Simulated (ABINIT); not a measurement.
# Phonon calculation of HfC (part 1 of 2)

HfC (Fm-3m, 2 atoms in the cell), computed with Kohn-Sham DFT of a periodic cell, PBE, PseudoDojo NC SR PBE v0.4.1 standard, no spin polarisation (ABINIT 10.8.3).

The structure derives from an entry of the Crystallography Open Database.

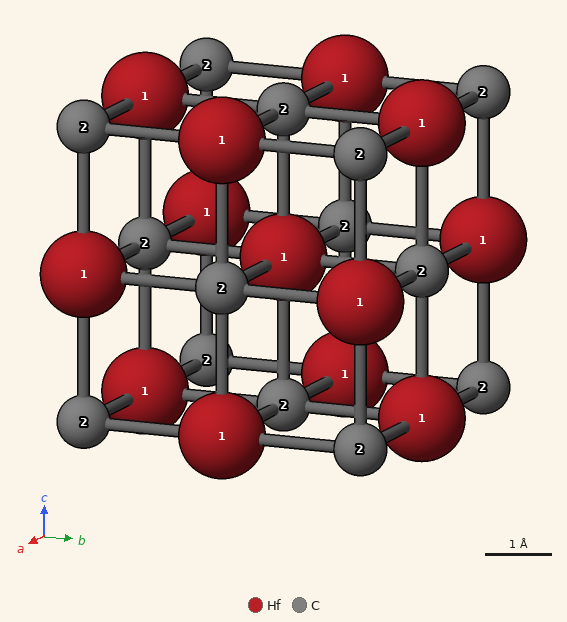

**Figure 1.** The structure as given in the input (ball-and-stick view of the cell 4 times as large as that of the calculation, set on its symmetry axes, seen slightly off an axis; atoms are numbered from 1 in the order of the input). An atom can appear more than once, as a periodic image. Near neighbours in the periodic cell (some may lie outside the picture): Hf has 6 C at 2.33 Å; C has 6 Hf at 2.33 Å.

Input file
```
ndtset 2

pp_dirpath "./"
pseudos "Hf.upf, C.upf"

acell 3*1.0
rprim
     0.0000000000     4.3936132398     4.3936132398
     4.3936132398     0.0000000000     4.3936132398
     4.3936132398     4.3936132398     0.0000000000
ntypat 2
znucl 72 6
natom 2
typat 1 2
xred
            1/2            1/2            1/2
            0.0            0.0            0.0

ecut 31.0

ngkpt 6 6 6
nshiftk 4
shiftk
     0.5000000000     0.5000000000     0.5000000000
     0.5000000000     0.0000000000     0.0000000000
     0.0000000000     0.5000000000     0.0000000000
     0.0000000000     0.0000000000     0.5000000000

ixc 11

nband 16
occopt 3
tsmear 0.05 eV

nstep 80

prteig 0
prtebands 0
prtwf 0
prtden 0
prtpot 0

kptopt1 1
tolvrs1 1.0e-15
prtwf1 1
tolwfr1 1.0e-14
nbdbuf1 4
nline1 6

rfphon2 1
rfatpol2 1 2
rfdir2 1 1 1
getwfk2 1
kptopt2 2
nqpt2 1
qpt2 0.0 0.0 0.0
tolvrs2 1.0e-10
```

File mrgddb.in
```
merged_DDB
HfC
2
runo_DS1_DDB
runo_DS2_DDB
```

File anaddb.abi
```
ddb_filepath "merged_DDB"
output_file "anaddb.abo"
outdata_prefix "ana"
asr 1
chneut 0
dipdip 0
dieflag 0
enunit 0
eivec 1
nph1l 1
qph1l 0.0 0.0 0.0 1.0
```

Run on 1 thread of Intel Xeon @ 2.90GHz (Ice Lake), 32 GiB of memory available, shared host.

Launch command:
```bash
abinit run.abi > log 2>&1
mrgddb < mrgddb.in > mrgddb.log 2>&1
anaddb anaddb.abi > anaddb.log 2>&1
```

Log
```
.Version 10.8.3 of ABINIT
 DATASET    1 : space group Fm -3 m (#225); Bravais cF (face-center cubic)
================================================================================
 Values of the parameters that define the memory need for DATASET  1.
     intxc =       0    ionmov =       0      iscf =       7    lmnmax =       8
     lnmax =       8     mgfft =      32  mpssoang =       4    mqgrid =    3001
     natom =       2  nloc_mem =       1    nspden =       1   nspinor =       1
    nsppol =       1      nsym =      48    n1xccc =    2501    ntypat =       2
    occopt =       3   xclevel =       2
       mpw =        1407          nfft =       32768          nkpt =          28
================================================================================
================================================================================

 DATASET    2 : space group Fm -3 m (#225); Bravais cF (face-center cubic)
================================================================================
 Values of the parameters that define the memory need for DATASET  2 (RF).
     intxc =       0      iscf =       7    lmnmax =       8     lnmax =       8
     mgfft =      32  mpssoang =       4    mqgrid =    3001     natom =       2
  nloc_mem =       1    nspden =       1   nspinor =       1    nsppol =       1
      nsym =      48    n1xccc =    2501    ntypat =       2    occopt =       3
   xclevel =       2
      nfft =       32768          nkpt =         432
================================================================================
================================================================================

--------------------------------------------------------------------------------
------------- Echo of variables that govern the present computation ------------
--------------------------------------------------------------------------------
 -outvars: echo values of preprocessed input variables --------
            acell      1.0000000000E+00  1.0000000000E+00  1.0000000000E+00 Bohr
              amu      1.78490000E+02  1.20110000E+01
             ecut      3.10000000E+01 Hartree
           getwfk1          0
           getwfk2          1
              ixc          11
           jdtset        1    2
                       outvar_i_n : Printing only first  50 k-points.
           kptopt1          1
           kptopt2          2
         kptrlatt        6   -6    6     -6    6    6     -6   -6    6
          kptrlen      5.27233589E+01
            natom           2
            nband1         16
            nband2         16
           nbdbuf1          4
           nbdbuf2          2
           ndtset           2
            ngfft          32      32      32
             nkpt1         28
             nkpt2        432
            nline1          6
            nline2          4
             nqpt1          0
             nqpt2          1
            nstep          80
             nsym          48
           ntypat           2
                       prtocc : prtvol=0, do not print more k-points.
           occopt           3
        optdriver1          0
        optdriver2          1
           prtden           0
        prtebands           0
           prteig           0
            prtwf1          1
            prtwf2          0
           rfphon1          0
           rfphon2          1
            rprim      0.0000000000E+00  4.3936132398E+00  4.3936132398E+00
                       4.3936132398E+00  0.0000000000E+00  4.3936132398E+00
                       4.3936132398E+00  4.3936132398E+00  0.0000000000E+00
           shiftk      5.00000000E-01  5.00000000E-01  5.00000000E-01
          spgroup         225
           tolvrs1     1.00000000E-15
           tolvrs2     1.00000000E-10
           tolwfr1     1.00000000E-14
           tolwfr2     0.00000000E+00
           tsmear      1.83746611E-03 Hartree
            typat      1  2
                       outvars : Printing only first  50 k-points.
           xangst      2.3249999984E+00  2.3249999984E+00  2.3249999984E+00
                       0.0000000000E+00  0.0000000000E+00  0.0000000000E+00
            xcart      4.3936132398E+00  4.3936132398E+00  4.3936132398E+00
                       0.0000000000E+00  0.0000000000E+00  0.0000000000E+00
             xred      5.0000000000E-01  5.0000000000E-01  5.0000000000E-01
                       0.0000000000E+00  0.0000000000E+00  0.0000000000E+00
            znucl       72.00000    6.00000

================================================================================

 chkinp: Checking input parameters for consistency, jdtset=   1.

 chkinp: Checking input parameters for consistency, jdtset=   2.

================================================================================
== DATASET  1 ==================================================================

--- !DatasetInfo
iteration_state: {dtset: 1, }
dimensions: {natom: 2, nkpt: 28, mband: 16, nsppol: 1, nspinor: 1, nspden: 1, mpw: 1407, }
cutoff_energies: {ecut:  31.0, pawecutdg:  -1.0, }
electrons: {nelect:   1.60000000E+01, charge:   0.00000000E+00, occopt:   3.00000000E+00, tsmear:   1.83746611E-03, }
meta: {optdriver: 0, ionmov: 0, optcell: 0, iscf: 7, paral_kgb: 0, }
...

 Exchange-correlation functional for the present dataset will be:
  GGA: Perdew-Burke-Ernzerhof functional - ixc=11
  J.P.Perdew, K.Burke, M.Ernzerhof, PRL 77, 3865 (1996)

 Real(R)+Recip(G) space primitive vectors, cartesian coordinates (Bohr,Bohr^-1):
 R(1)=  0.0000000  4.3936132  4.3936132  G(1)= -0.1138016  0.1138016  0.1138016
 R(2)=  4.3936132  0.0000000  4.3936132  G(2)=  0.1138016 -0.1138016  0.1138016
 R(3)=  4.3936132  4.3936132  0.0000000  G(3)=  0.1138016  0.1138016 -0.1138016
 Unit cell volume ucvol=  1.6962719E+02 bohr^3
 Angles (23,13,12)=  6.00000000E+01  6.00000000E+01  6.00000000E+01 degrees

 getcut: wavevector=  0.0000  0.0000  0.0000  ngfft=  32  32  32
         ecut(hartree)=     31.000   => boxcut(ratio)=   2.05479

--- Pseudopotential description ------------------------------------------------
- pspini: atom type   1  psp file is ./Hf.upf
  72.00000  12.00000  171031                  znucl, zion, pspdat
12 -101130 3 -1 1656                          pspcod,pspxc,lmax,lloc,mmax
     nproj     2     2     2     2

- pspini: atom type   2  psp file is ./C.upf
   6.00000   4.00000  171031                  znucl, zion, pspdat
12 -101130 1 -1 1248                          pspcod,pspxc,lmax,lloc,mmax
     nproj     2     2     0     0

   4.20124149E+02                                ecore*ucvol(ha*bohr**3)
--------------------------------------------------------------------------------

================================================================================

--- !BeginCycle
iteration_state: {dtset: 1, }
solver: {iscf: 7, nstep: 80, nline: 6, wfoptalg: 0, }
tolerances: {tolwfr: 1.00E-14, tolvrs: 1.00E-15, }
...

     iter   Etot(hartree)      deltaE(h)  residm     vres2
 ETOT  1  -62.314491574225    -6.231E+01 5.002E-02 5.957E+02
 ETOT  2  -62.287653638386     2.684E-02 4.437E-05 7.811E+02
 ETOT  3  -62.503793686482    -2.161E-01 3.599E-03 3.532E-01
 ETOT  4  -62.503968621636    -1.749E-04 4.312E-06 5.005E-02
 ETOT  5  -62.503975056093    -6.434E-06 9.662E-07 2.419E-02
 ETOT  6  -62.503982281930    -7.226E-06 8.017E-08 2.176E-03
 ETOT  7  -62.503982938188    -6.563E-07 1.013E-08 7.917E-05
 ETOT  8  -62.503982962052    -2.386E-08 4.740E-10 1.001E-06
 ETOT  9  -62.503982962379    -3.270E-10 7.595E-12 1.741E-09
 ETOT 10  -62.503982962379    -4.334E-13 1.356E-14 3.677E-12
 ETOT 11  -62.503982962381    -1.222E-12 9.927E-15 2.292E-13
 ETOT 12  -62.503982962379     1.712E-12 9.645E-15 5.006E-15
 ETOT 13  -62.503982962379    -1.137E-13 9.682E-15 3.360E-17

 At SCF step   13  max residual=  9.68E-15 < tolwfr=  1.00E-14 AND vres2   =  3.36E-17 < tolvrs=  1.00E-15 =>converged.

 Cartesian components of stress tensor (hartree/bohr^3)
  sigma(1 1)=  2.50061207E-05  sigma(3 2)=  0.00000000E+00
  sigma(2 2)=  2.50061207E-05  sigma(3 1)=  0.00000000E+00
  sigma(3 3)=  2.50061207E-05  sigma(2 1)=  0.00000000E+00

--- !ResultsGS
iteration_state: {dtset: 1, }
comment   : Summary of ground state results
lattice_vectors:
- [  0.0000000,   4.3936132,   4.3936132, ]
- [  4.3936132,   0.0000000,   4.3936132, ]
- [  4.3936132,   4.3936132,   0.0000000, ]
lattice_lengths: [   6.21351,    6.21351,    6.21351, ]
lattice_angles: [ 60.000,  60.000,  60.000, ] # degrees, (23, 13, 12)
lattice_volume:   1.6962719E+02
convergence: {deltae: -1.137E-13, res2:  3.360E-17, residm:  9.682E-15, diffor: null, }
etotal    :  -6.25039830E+01
entropy   :   0.00000000E+00
fermie    :   4.13508842E-01
cartesian_stress_tensor: # hartree/bohr^3
- [  2.50061207E-05,   0.00000000E+00,   0.00000000E+00, ]
- [  0.00000000E+00,   2.50061207E-05,   0.00000000E+00, ]
- [  0.00000000E+00,   0.00000000E+00,   2.50061207E-05, ]
pressure_GPa:  -7.3571E-01
xred      :
- [  5.0000E-01,   5.0000E-01,   5.0000E-01, Hf]
- [  0.0000E+00,   0.0000E+00,   0.0000E+00,  C]
cartesian_forces: # hartree/bohr
- [ -0.00000000E+00,  -0.00000000E+00,  -0.00000000E+00, ]
- [ -0.00000000E+00,  -0.00000000E+00,  -0.00000000E+00, ]
force_length_stats: {min:   0.00000000E+00, max:   0.00000000E+00, mean:   0.00000000E+00, }
...

 Integrated electronic density in atomic spheres:
 ------------------------------------------------
 Atom  Sphere_radius  Integrated_density
    1        2.00000          8.44081831
    2        2.00000          3.90443241
================================================================================

 ----iterations are completed or convergence reached----

 Mean square residual over all n,k,spin=   28.763E-16; max=  96.817E-16
 reduced coordinates (array xred) for    2 atoms
       0.500000000000      0.500000000000      0.500000000000
       0.000000000000      0.000000000000      0.000000000000
 rms dE/dt=  0.0000E+00; max dE/dt=  0.0000E+00; dE/dt below (all hartree)
    1       0.000000000000      0.000000000000      0.000000000000
    2       0.000000000000      0.000000000000      0.000000000000

 cartesian coordinates (angstrom) at end:
    1      2.32499999844655     2.32499999844655     2.32499999844655
    2      0.00000000000000     0.00000000000000     0.00000000000000

 cartesian forces (hartree/bohr) at end:
    1     -0.00000000000000    -0.00000000000000    -0.00000000000000
    2     -0.00000000000000    -0.00000000000000    -0.00000000000000
 frms,max,avg= 0.0000000E+00 0.0000000E+00   0.000E+00  0.000E+00  0.000E+00 h/b

 cartesian forces (eV/Angstrom) at end:
    1     -0.00000000000000    -0.00000000000000    -0.00000000000000
    2     -0.00000000000000    -0.00000000000000    -0.00000000000000
 frms,max,avg= 0.0000000E+00 0.0000000E+00   0.000E+00  0.000E+00  0.000E+00 e/A
 length scales=  1.000000000000  1.000000000000  1.000000000000 bohr
              =  0.529177210544  0.529177210544  0.529177210544 angstroms
 Fermi (or HOMO) energy (hartree) =   0.41351   Average Vxc (hartree)=  -0.46728
 Eigenvalues (hartree) for nkpt=  28  k points:
 kpt#   1, nband= 16, wtk=  0.02778, kpt= -0.0833 -0.1667  0.0000 (reduced coord)
  -1.83309   -0.67876   -0.67480   -0.67442   -0.01848    0.35142    0.39080    0.39977
   0.45824    0.51670    0.52397    0.57748    0.62702    0.71973    0.87548    1.13876
      occupation numbers for kpt#   1
   2.00000    2.00000    2.00000    2.00000    2.00000    2.00000    1.99999    1.99887
   0.00000    0.00000    0.00000    0.00000    0.00000    0.00000    0.00000    0.00000
 prteigrs : prtvol=0 or 1, do not print more k-points.
```
